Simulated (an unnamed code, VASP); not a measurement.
# Cross-check of InSe between VASP and the unnamed code, part 2 of 3

Wanted: the spread between two codes on one cell, functional and k mesh.  Valence electrons are named where the data sets of a main pair hold unlike numbers.

VASP 6.6.1 and the unnamed code.

So far. Step 3 (VASP: band structure, LDA): Spin-orbit coupling is off here; with elements this heavy it splits and shifts levels by tenths of an eV or more. The PAW data sets were made with PBE, though LDA sets exist; pressures can shift by 1 GPa and more with it.

The database entry behind the starting cell differs from later determinations by our own check (c about 1.5 % long), so it need not match the best structure at ambient conditions.

## Step 4: Side by side

Known differences besides the potentials themselves: the two LDA forms differ slightly; the data sets hold 58 valence electrons in the unnamed code (on its default PAW (the set named soft_2) files) and 38 in VASP; the cutoff is 420 eV in the unnamed code and 400 eV in VASP; the unnamed code makes its cores anew for this functional, VASP keeps those of its PBE data sets; VASP's log shows a relativistic correction to its local exchange, the unnamed code's none. Total energies have different zeros and are not compared.

Compared:

| quantity | unnamed code | VASP | difference |
| --- | --- | --- | --- |
| pressure (GPa) | -1.26 | -1.06 | -0.20 |
| gap over the path points (eV) | 0.210 | 0.221 | -0.011 |

Forces (eV/Å; atoms numbered as in POSCAR):

| atom | unnamed code x, y, z | VASP x, y, z |
| --- | --- | --- |
| In1 | 0.000, 0.000, 0.208 | 0.000, 0.000, 0.240 |
| In2 | 0.000, 0.000, -0.223 | 0.000, 0.000, -0.256 |
| Se3 | 0.000, 0.000, 0.071 | 0.000, 0.000, 0.027 |
| Se4 | 0.000, 0.000, -0.056 | 0.000, 0.000, -0.011 |

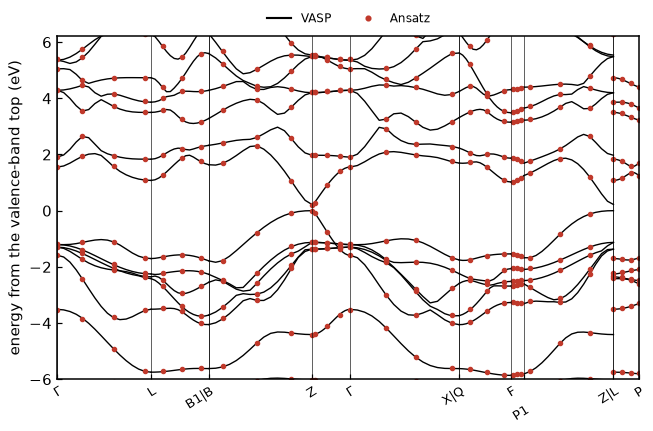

Bands from VASP (lines) and levels from the unnamed code (dots). Dots without a line are higher empty bands that the VASP plot leaves out.

Levels at points of the path, from each program's valence-band top (eV; 4 filled, then empty):

| k (reciprocal lattice) | unnamed code | VASP |
| --- | --- | --- |
| 0.000 0.000 0.000 | -1.29 -1.29 -1.19 -1.19 1.56 1.91 4.30 | -1.30 -1.30 -1.21 -1.21 1.55 1.91 4.29 |
| 0.133 0.000 0.000 | -1.72 -1.51 -1.38 -1.12 1.93 2.65 3.56 | -1.74 -1.53 -1.40 -1.13 1.94 2.64 3.55 |
| 0.300 0.000 0.000 | -2.10 -2.04 -1.91 -1.11 1.58 1.95 3.73 | -2.11 -2.05 -1.92 -1.11 1.57 1.96 3.71 |
| 0.467 0.000 0.000 | -2.38 -2.33 -2.23 -1.68 1.10 1.83 3.52 | -2.38 -2.35 -2.24 -1.69 1.09 1.83 3.50 |
| 0.500 0.036 -0.036 | -2.69 -2.46 -2.22 -1.64 1.27 1.97 3.59 | -2.70 -2.47 -2.23 -1.65 1.26 1.97 3.57 |
| 0.500 0.096 -0.096 | -3.39 -2.94 -2.13 -1.57 1.88 2.21 3.25 | -3.41 -2.95 -2.14 -1.57 1.87 2.22 3.24 |
| 0.500 0.155 -0.155 | -3.73 -2.69 -2.18 -1.69 1.75 2.27 3.17 | -3.76 -2.70 -2.19 -1.69 1.74 2.28 3.16 |
| 0.778 0.500 0.222 | -3.42 -2.50 -2.47 -1.77 1.69 2.40 3.58 | -3.44 -2.51 -2.48 -1.78 1.68 2.41 3.57 |
| 0.671 0.500 0.329 | -2.95 -2.57 -2.21 -0.78 2.30 2.61 3.96 | -2.97 -2.59 -2.23 -0.78 2.31 2.61 3.94 |
| 0.564 0.500 0.436 | -1.93 -1.53 -1.27 -0.08 1.05 2.57 3.70 | -1.95 -1.54 -1.28 -0.08 1.06 2.56 3.69 |

The forces differ by 22 meV/Å r.m.s., which is 22.1 % of the r.m.s. force of 0.102 eV/Å (both taken over all components). Among the levels compared at these points, filled levels agree within 23 meV and empty ones within 21 meV.

## Step 5: Other set-ups

Further runs change the set-up of one program: the unnamed code's method, potentials or start, or VASP's data sets, cutoff or form of LDA. The table gives the unnamed code less VASP for each quantity, since a change that brings one quantity closer may part another.

```csv
run,r.m.s. force difference (meV/Å),pressure (GPa),gap over the path points (eV)
as above,22,-0.20,-0.011
cores kept as stored,19,-0.17,-0.0087
The unnamed code's all-electron LAPW method,22,-0.19,-0.0076
The unnamed code's larger PAW set (cutoff 620 eV),22,-0.19,-0.0092
norm-conserving potentials (cutoff 1170 eV),24,-0.21,-0.017
```

Wall times of the further runs, in the table's order: the unnamed code 11 s, the unnamed code 65 s, the unnamed code 29 s and the unnamed code 36 s, on 2 threads of Arm Neoverse N1, shared host.

## Step 6: VASP: band structure, BLYP

The same path points are solved in both programs, so levels can be compared one by one.

INCAR reads:

```
SYSTEM = InSe
PREC = Accurate
ENCUT = 400
EDIFF = 1E-06
NELM = 100
ISMEAR = 0
SIGMA = 0.02
LREAL = .FALSE.
ALGO = Normal
GGA = B5
ALDAX = 1
AGGAX = 1
AGGAC = 1
ALDAC = 0
NBANDS = 33
LORBIT = 11
LWAVE = .FALSE.
LCHARG = .FALSE.
KPAR = 8
```

POSCAR reads:

```
InSe
1.0
    2.0000000000      1.1547005384      8.4400000000
   -2.0000000000      1.1547005384      8.4400000000
    0.0000000000     -2.3094010768      8.4400000000
In Se
2 2
Direct
    0.0000000000      0.0000000000      0.0000000000
    0.1114000000      0.1114000000      0.1114000000
    0.6165000000      0.6165000000      0.6165000000
    0.8281000000      0.8281000000      0.8281000000
```

KPOINTS reads:

```
Automatic mesh
0
Gamma
4 4 4
0 0 0
```

KPOINTS_OPT reads:

```
Line mode
16
Line-mode
Reciprocal
  0.00000000   0.00000000   0.00000000 GAMMA
  0.50000000   0.00000000   0.00000000 L

  0.50000000   0.00000000   0.00000000 L
  0.50000000   0.17914517  -0.17914517 B1

  0.82085483   0.50000000   0.17914517 B
  0.50000000   0.50000000   0.50000000 Z

  0.50000000   0.50000000   0.50000000 Z
  0.00000000   0.00000000   0.00000000 GAMMA

  0.00000000   0.00000000   0.00000000 GAMMA
  0.33957259   0.00000000  -0.33957259 X

  0.66042741   0.33957259   0.00000000 Q
  0.50000000   0.50000000   0.00000000 F

  0.50000000   0.50000000   0.00000000 F
  0.66042741   0.66042741   0.17914517 P1

  0.66042741   0.66042741   0.17914517 P1
  0.50000000   0.50000000   0.50000000 Z

  0.50000000   0.00000000   0.00000000 L
  0.82085483   0.33957259   0.33957259 P
```

The projector-augmented-wave data sets are In_d and Se (PBE family, release 64).

On the command line:

```
$ mpirun -np 8 vasp_std
```

Numbers of over 12 decimals in the logs are rounded to 6 here.

The program printed:

```text
[banner, memory and clock lines left out]
running    8 mpi-ranks, on    1 nodes
[...]
[... a notice as in an earlier step ...]

 [... a notice as in an earlier step ...]

 LDA part: xc-table for (Slater(with rela. corr.)+VWN5), standard interpolation
 POSCAR, INCAR and KPOINTS ok, starting setup
[...]
entering main loop
       N       E                     dE             d eps       ncg     rms          rms(c)
DAV:   1     0.325717483435E+03    0.32572E+03   -0.14256E+04   866   0.106E+03
DAV:   2     0.262098276965E+02   -0.29951E+03   -0.28431E+03   882   0.309E+02
DAV:   3    -0.107571158794E+02   -0.36967E+02   -0.36384E+02  1045   0.119E+02
DAV:   4    -0.123471079195E+02   -0.15900E+01   -0.15863E+01  1028   0.262E+01
[...]
DAV:  11    -0.117796494381E+02   -0.79623E-04   -0.15432E-04  1079   0.720E-02    0.377E-02
DAV:  12    -0.117796421428E+02    0.72952E-05   -0.17805E-05  1161   0.266E-02    0.150E-02
DAV:  13    -0.117796430345E+02   -0.89166E-06   -0.48566E-06   923   0.113E-02
   1 F= -.11779643E+02 E0= -.11779643E+02  d E =-.440161E-17
 Start KPOINTS_OPT (optional k-point list driver)
k-point batch [1-13\144]
       N       E                     dE             ncg
DAV:   1     0.169646662555E+04   -0.33159E+04      866
DAV:   2    -0.222029811067E+04   -0.39168E+04      882
DAV:   3    -0.272168891474E+04   -0.50139E+03     1066
DAV:   4    -0.274382843665E+04   -0.22140E+02     1004
DAV:   5    -0.274485404100E+04   -0.10256E+01     1348
DAV:   6    -0.274486875627E+04   -0.14715E-01     1068
DAV:   7    -0.274486961827E+04   -0.86200E-03     1340
DAV:   8    -0.274486963340E+04   -0.15128E-04     1124
DAV:   9    -0.274486963378E+04   -0.38547E-06      732
[...]
k-point batch [144-144\144]
       N       E                     dE             ncg
DAV:   1     0.123076757215E+05   -0.89330E+03       66
DAV:   2     0.120195842938E+05   -0.28809E+03       74
DAV:   3     0.119827483091E+05   -0.36836E+02       83
DAV:   4     0.119810981851E+05   -0.16501E+01       76
DAV:   5     0.119810113046E+05   -0.86881E-01      116
DAV:   6     0.119810106646E+05   -0.64001E-03       76
DAV:   7     0.119810106247E+05   -0.39839E-04      108
DAV:   8     0.119810106238E+05   -0.93968E-06       68
```

Parts of OUTCAR (step 6):

```text
  Total        5.0244272      5.0244272      3.0936497      0.0000000     -0.0000000      0.0000000
  in kB       68.8341701     68.8341701     42.3827035      0.0000000     -0.0000000      0.0000000
  external PRESSURE =      60.0170146 kB  Pullay stress =       0.0000000 kB

 POSITION                                       TOTAL-FORCE (eV/Angst)
 -----------------------------------------------------------------------------------
      0.00000      0.00000      0.00000         0.000000     -0.000000      0.440508
      0.00000      0.00000      2.82065         0.000000     -0.000000     -0.449546
      0.00000      0.00000     15.60978         0.000000      0.000000     -0.435062
      0.00000      0.00000     20.96749         0.000000      0.000000      0.444099
 -----------------------------------------------------------------------------------
    total drift:                               -0.000000     -0.000000     -0.000521

  FREE ENERGIE OF THE ION-ELECTRON SYSTEM (eV)
  ---------------------------------------------------
  free  energy   TOTEN  =       -11.7796430345 eV

  energy  without entropy=      -11.7796430345  energy(sigma->0) =      -11.77964303

[... 2 parts as in an earlier step ...]

[... 1 further part left out ...]
[key lines of the parts left out:]
E-fermi :   4.6322
```

At this level the cell is under a pressure of 6.0 GPa, so at these settings it is away from equilibrium.

## Step 7: unnamed code: band structure, BLYP

The same cell, functional (in two slightly different forms), mesh and smearing now go to the unnamed code, which takes its cutoff from its data sets.

input.yaml reads:

```yaml
crystal:
  lattice:
    - [2.0, 1.1547005384, 8.44]
    - [-2.0, 1.1547005384, 8.44]
    - [0.0, -2.3094010768, 8.44]
  atoms:
    - { symbol: In, position: [0.0, 0.0, 0.0] }
    - { symbol: In, position: [0.1114, 0.1114, 0.1114] }
    - { symbol: Se, position: [0.6165, 0.6165, 0.6165] }
    - { symbol: Se, position: [0.8281, 0.8281, 0.8281] }
hamiltonian:
  xc: blyp
  pseudopotentials: { kind: paw }
kpoints:
  mp_grid: { grid: [4, 4, 4] }
  band_path:
    path:
      - [0.0, 0.0, 0.0]
      - [0.13333, 0.0, 0.0]
      - [0.3, 0.0, 0.0]
      - [0.46667, 0.0, 0.0]
      - [0.5, 0.03583, -0.03583]
      - [0.5, 0.09554, -0.09554]
      - [0.5, 0.15526, -0.15526]
      - [0.77807, 0.5, 0.22193]
      - [0.67112, 0.5, 0.32888]
      - [0.56417, 0.5, 0.43583]
      - [0.5, 0.5, 0.5]
      - [0.46667, 0.46667, 0.46667]
      - [0.3, 0.3, 0.3]
      - [0.13333, 0.13333, 0.13333]
      - [0.0, 0.0, 0.0]
      - [0.11319, 0.0, -0.11319]
      - [0.20374, 0.0, -0.20374]
      - [0.31693, 0.0, -0.31693]
      - [0.62834, 0.37166, 0.0]
      - [0.57487, 0.42513, 0.0]
      - [0.52139, 0.47861, 0.0]
      - [0.52139, 0.52139, 0.02389]
      - [0.57487, 0.57487, 0.0836]
      - [0.62834, 0.62834, 0.14332]
      - [0.64973, 0.64973, 0.20054]
      - [0.59626, 0.59626, 0.30749]
      - [0.54278, 0.54278, 0.41444]
      - [0.5, 0.0, 0.0]
      - [0.60695, 0.11319, 0.11319]
      - [0.7139, 0.22638, 0.22638]
      - [0.82085, 0.33957, 0.33957]
    npoints: 1
scf:
  occupations: { method: gaussian, width: 0.02 }
  n_extra_bands: 8
output:
  forces: true
  stress: true
  eigenvalues: true
  write_density: true
  write_potential: true
  elf: true
  volumetric_format: npy
```

On the command line:

```
$ dft run input.yaml --threads 2 --pin off --max-ram 4608MiB --backend cpu --events-out ev --progress --plain --runs-dir out
```

The program printed:

```text
[...]
Crystal: 4 atoms, lattice volume = 116.948 Å³
Basis set: ecut = 420 eV, 2309 PW (Γ), FFT grids on a1−a2, a2, −a2+a3, exchange–correlation on 54×120×54 points (8 copies of the dense FFT grid, shifted against one another)
Bands: 37, of which v1, the nominal top of the filled ones, is band 29 counted from 1 (28 counted from 0)
Symmetry: 6 space group operations
[...]
k-point 0: bands = [... 25 lower, 6.3868, 6.3868, 6.4792, 6.4792, 9.3154, 9.8119, 12.0311, 12.0311, ... 4 higher]
  k-point 1: bands = [... 25 lower, 5.6555, 5.8055, 5.9399, 6.6587, 9.6648, 9.8613, 11.7943, 11.9452, ... 4 higher]
  k-point 2: bands = [... 25 lower, 5.3043, 5.3656, 5.4647, 6.0005, 8.9399, 9.6024, 11.3811, 11.7397, ... 4 higher]
  k-point 12: bands = [... 25 lower, 6.3180, 6.5545, 6.5545, 7.6701, 8.0403, 9.8752, 11.9511, 11.9511, ... 4 higher]
[key lines of the parts left out:]
SCF converged after 7 iterations
Free energy (F): -22189.974014 eV
Fermi energy:    7.855211 eV
P = ⅓ Tr σ = 5.8612 GPa (58.612 kbar)
```

Run time: 11 s. Hardware: 2 threads of Arm Neoverse N1, shared host; peak memory 0.38 GiB.

## Step 8: Side by side

What differs besides the data sets and the points named for the pairs above, as far as they apply: the data sets hold 58 valence electrons in the unnamed code (on its default PAW (the set named soft_2) files) and 38 in VASP; VASP leaves aspherical gradient terms in its spheres out (LASPH is not set), the unnamed code keeps them. Total energies have different zeros and are not compared.

Both answers:

| quantity | unnamed code | VASP | difference |
| --- | --- | --- | --- |
| pressure (GPa) | 5.86 | 6.00 | -0.14 |
| gap over the path points (eV) | 0.370 | 0.384 | -0.014 |

Forces (eV/Å; atoms numbered as in POSCAR):

```
atom       unnamed x, y, z          VASP x, y, z
 In1   0.000, 0.000, 0.417   0.000, 0.000, 0.441
 In2  0.000, 0.000, -0.425  0.000, 0.000, -0.450
 Se3  0.000, 0.000, -0.405  0.000, 0.000, -0.435
 Se4   0.000, 0.000, 0.414   0.000, 0.000, 0.444
```

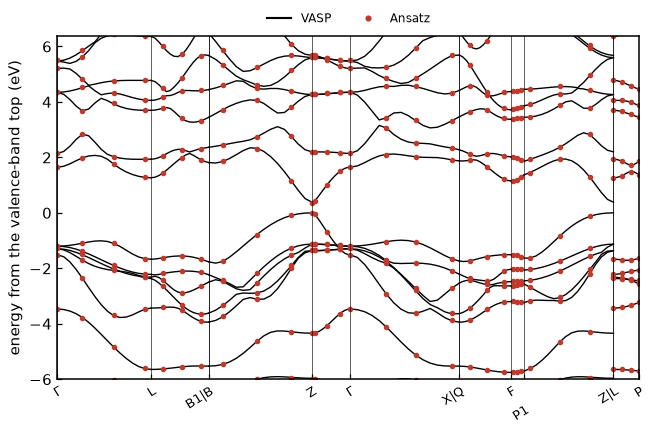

Bands from VASP (lines) and levels from the unnamed code (dots). Dots without a line are higher empty bands that the VASP plot leaves out.

Levels at points of the path, from each program's valence-band top (eV; 4 filled, then empty):

```
k (reciprocal lattice)                                 unnamed                                    VASP
     0.000 0.000 0.000  -1.28 -1.28 -1.19 -1.19 1.65 2.14 4.36  -1.29 -1.29 -1.20 -1.20 1.65 2.14 4.35
     0.133 0.000 0.000  -1.69 -1.50 -1.38 -1.09 1.98 2.84 3.68  -1.71 -1.51 -1.39 -1.09 1.98 2.84 3.68
     0.300 0.000 0.000  -2.07 -2.01 -1.88 -1.10 1.77 2.02 3.94  -2.08 -2.03 -1.90 -1.10 1.76 2.03 3.93
     0.467 0.000 0.000  -2.33 -2.30 -2.20 -1.65 1.28 1.93 3.71  -2.33 -2.31 -2.21 -1.65 1.28 1.93 3.70
    0.500 0.036 -0.036  -2.64 -2.41 -2.18 -1.62 1.43 2.05 3.79  -2.65 -2.43 -2.19 -1.62 1.43 2.06 3.77
    0.500 0.096 -0.096  -3.31 -2.88 -2.10 -1.55 2.00 2.28 3.41  -3.33 -2.89 -2.10 -1.55 2.00 2.29 3.40
    0.500 0.155 -0.155  -3.64 -2.64 -2.15 -1.67 1.92 2.30 3.33  -3.65 -2.64 -2.15 -1.68 1.91 2.32 3.33
     0.778 0.500 0.222  -3.33 -2.46 -2.43 -1.75 1.86 2.44 3.72  -3.35 -2.46 -2.44 -1.75 1.85 2.45 3.72
     0.671 0.500 0.329  -2.88 -2.52 -2.17 -0.78 2.31 2.75 4.07  -2.89 -2.53 -2.18 -0.78 2.33 2.74 4.06
     0.564 0.500 0.436  -1.89 -1.51 -1.26 -0.09 1.14 2.76 3.82  -1.91 -1.53 -1.27 -0.09 1.15 2.75 3.81
```

The forces differ by 16 meV/Å r.m.s., which is 6.2 % of the r.m.s. force of 0.255 eV/Å (both taken over all components). Among the levels compared at these points, filled levels agree within 18 meV and empty ones within 16 meV.

## Step 9: What the set-up changes

Further runs change the set-up of one program: the unnamed code's method, potentials or start, or VASP's data sets, cutoff or form of LDA. The table gives the unnamed code less VASP for each quantity, since a change that brings one quantity closer may part another.

```csv
run,r.m.s. force difference (meV/Å),pressure (GPa),gap over the path points (eV)
as above,16,-0.14,-0.014
cores kept as stored,15,-0.13,-0.012
The unnamed code's all-electron LAPW method,16,-0.14,-0.011
The unnamed code's larger PAW set (cutoff 620 eV),16,-0.14,-0.011
norm-conserving potentials (cutoff 1170 eV),38,-0.27,-0.0064
```

Wall times of the further runs, in the table's order: the unnamed code 12 s, the unnamed code 70 s, the unnamed code 28 s and the unnamed code 45 s, on 2 threads of Arm Neoverse N1, shared host.

## Step 10: unnamed code: band structure, PBEsol, spin-orbit coupling

The same path points are solved in both programs, so levels can be compared one by one.

Changes to input.yaml since step 7:

```diff
@@ -11,6 +11,9 @@
 hamiltonian:
-  xc: blyp
-  pseudopotentials: { kind: paw }
+  xc: pbesol
+  pseudopotentials: { kind: paw_fr }
+magnetization:
+  noncollinear: true
+  spin_orbit: true
 kpoints:
-  mp_grid: { grid: [4, 4, 4] }
+  mp_grid: { grid: [5, 5, 5] }
   band_path:
@@ -51,3 +54,3 @@
   occupations: { method: gaussian, width: 0.02 }
-  n_extra_bands: 8
+  n_extra_bands: 16
 output:
```

The program printed:

```text
[...]
non-collinear run that drives no moment, with spin-orbit: no starting moment large enough to seed its density (crystal.atoms[].spin), no starting occupations that ask for one, no magnetisation constraint and no magnetic field, so the semilocal B_xc is pinned to zero
Crystal: 4 atoms, lattice volume = 116.948 Å³
[...]
k-point 0: bands = [... 54 lower, 5.9868, 5.9868, 6.0845, 6.0845, 8.7847, 8.7847, 9.1353, 9.1353, ... 12 higher]
  k-point 1: bands = [... 54 lower, 5.5605, 5.5715, 6.1352, 6.1416, 9.2616, 9.2631, 9.5675, 9.5823, ... 12 higher]
  k-point 2: bands = [... 54 lower, 5.0502, 5.0518, 5.6687, 5.6822, 8.3807, 8.3981, 9.0642, 9.0880, ... 12 higher]
  k-point 18: bands = [... 54 lower, 5.6266, 5.6308, 6.7859, 6.7919, 8.9739, 8.9771, 9.8027, 9.8037, ... 12 higher]
[key lines of the parts left out:]
SCF converged after 10 iterations
Magnetization: |M| = 0.0000 μB,  M = (+0.0000, +0.0000, +0.0000) μB
Free energy (F): -21905.206637 eV
Fermi energy:    7.326874 eV
P = ⅓ Tr σ = 0.2022 GPa (2.022 kbar)
```

Elapsed: 96 s, on 2 threads; peak memory 0.87 GiB; 3.2 min of CPU time.

## Step 11: VASP: band structure, PBEsol, spin-orbit coupling

The same cell, functional, mesh and smearing now go to VASP, with its own data sets.

INCAR reads:

```
SYSTEM = InSe
PREC = Accurate
ENCUT = 400
EDIFF = 1E-06
NELM = 100
ISMEAR = 0
SIGMA = 0.02
LREAL = .FALSE.
ALGO = Normal
GGA = PS
LNONCOLLINEAR = .TRUE.
MAGMOM = 0 0 0 0 0 0 0 0 0 0 0 0
NBANDS = 50
GGA_COMPAT = .FALSE.
LASPH = .TRUE.
LSORBIT = .TRUE.
LORBIT = 11
LWAVE = .FALSE.
LCHARG = .FALSE.
KPAR = 8
```

POSCAR is that of step 6.

KPOINTS reads:

```
Automatic mesh
0
Gamma
5 5 5
0 0 0
```

KPOINTS_OPT is that of step 6.

On the command line:

```
$ mpirun -np 8 vasp_ncl
```

The program printed:

```text
[banner, memory and clock lines left out]
running    8 mpi-ranks, on    1 nodes
[...]
[... a notice as in an earlier step ...]

 [... a notice as in an earlier step ...]

 LDA part: xc-table for (Slater+PW92), standard interpolation
 POSCAR, INCAR and KPOINTS ok, starting setup
[...]
entering main loop
       N       E                     dE             d eps       ncg     rms          rms(c)
DAV:   1     0.354742887639E+03    0.35474E+03   -0.14401E+04  3500   0.140E+03
DAV:   2     0.370477540517E+02   -0.31770E+03   -0.30614E+03  3540   0.393E+02
DAV:   3    -0.126516099030E+02   -0.49699E+02   -0.47883E+02  4168   0.175E+02
DAV:   4    -0.160028153755E+02   -0.33512E+01   -0.33189E+01  4286   0.450E+01
[...]
DAV:  12    -0.156833903164E+02   -0.22810E-04   -0.44169E-05  4896   0.459E-02    0.295E-02
DAV:  13    -0.156833952667E+02   -0.49504E-05   -0.80578E-06  3860   0.214E-02    0.129E-02
DAV:  14    -0.156833957951E+02   -0.52843E-06   -0.28873E-06  3560   0.101E-02
   1 F= -.15683396E+02 E0= -.15683396E+02  d E =-.342530E-22  mag=     0.0000    -0.0000    -0.0000
 Start KPOINTS_OPT (optional k-point list driver)
k-point batch [1-35\144]
       N       E                     dE             ncg
DAV:   1     0.459425626086E+04   -0.22493E+05     3500
DAV:   2    -0.638382320257E+04   -0.10978E+05     3556
DAV:   3    -0.810105567572E+04   -0.17172E+04     4090
DAV:   4    -0.821261308766E+04   -0.11156E+03     4224
[...]
DAV:   8    -0.821778790201E+04   -0.13235E-03     5406
DAV:   9    -0.821778790652E+04   -0.45091E-05     3296
DAV:  10    -0.821778790703E+04   -0.50798E-06     2654
[...]
k-point batch [141-144\144]
       N       E                     dE             ncg
DAV:   1     0.236690078531E+05   -0.34864E+04      400
DAV:   2     0.224321690191E+05   -0.12368E+04      408
DAV:   3     0.222472526679E+05   -0.18492E+03      464
DAV:   4     0.222350047264E+05   -0.12248E+02      454
DAV:   5     0.222344183607E+05   -0.58637E+00      592
DAV:   6     0.222344062801E+05   -0.12081E-01      600
DAV:   7     0.222344057574E+05   -0.52266E-03      616
DAV:   8     0.222344057461E+05   -0.11337E-04      600
DAV:   9     0.222344057456E+05   -0.50972E-06      368
```

[end of part 2 of 3]

[Lines on the potential files, build, host, timing and source positions are cut from VASP's logs without a mark.]

[Logs are printed without paths, hosts, clocks, repeated set-up lines and the standing remarks that a program may print on its own settings, such as how far it seeks lower states.]

[Hosts, paths, dates, database ids (printed as entryN), source tags and the programs' standing remarks are cut or masked in the printed files.]
